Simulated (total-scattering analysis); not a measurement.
# Neighbours and bond angles in liquid Ni

The sample is liquid Ni at 2120 K, 600 atoms in a periodic box. The method: classical molecular dynamics, EAM universal-3 functions (Foiles, Baskes and Daw, Phys. Rev. B 33, 7983 (1986)). The density is 7.59 g/cm³, the mean pressure 2.9 GPa. All curves are averages over 8.0 ps. How it was made: 600 atoms placed at random at 7.86 g/cm³, melted at 2330 K for 8 ps, cooled at 100 K/ps.

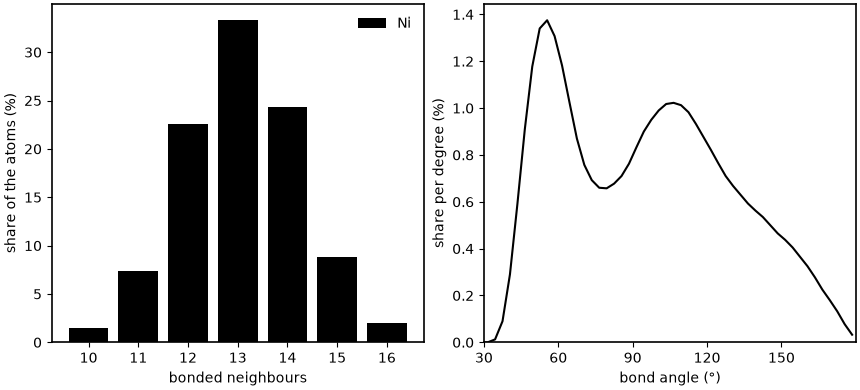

Two atoms count as bonded up to 3.48 Å for Ni–Ni, the first minimum of their pair function. 33 % of the Ni atoms have 13 neighbours (13.06 on average). The angles between two bonds at an atom cluster around 55° and 106°. An angle near 60° belongs to three atoms that are all neighbours of one another, as in dense packings.

Values given without a source come from calculations.

Measured cost: 7 s on 1 thread of Arm Neoverse V2, shared host (LAMMPS, dynamics of 12641 steps in all, Ni, 600 atoms).
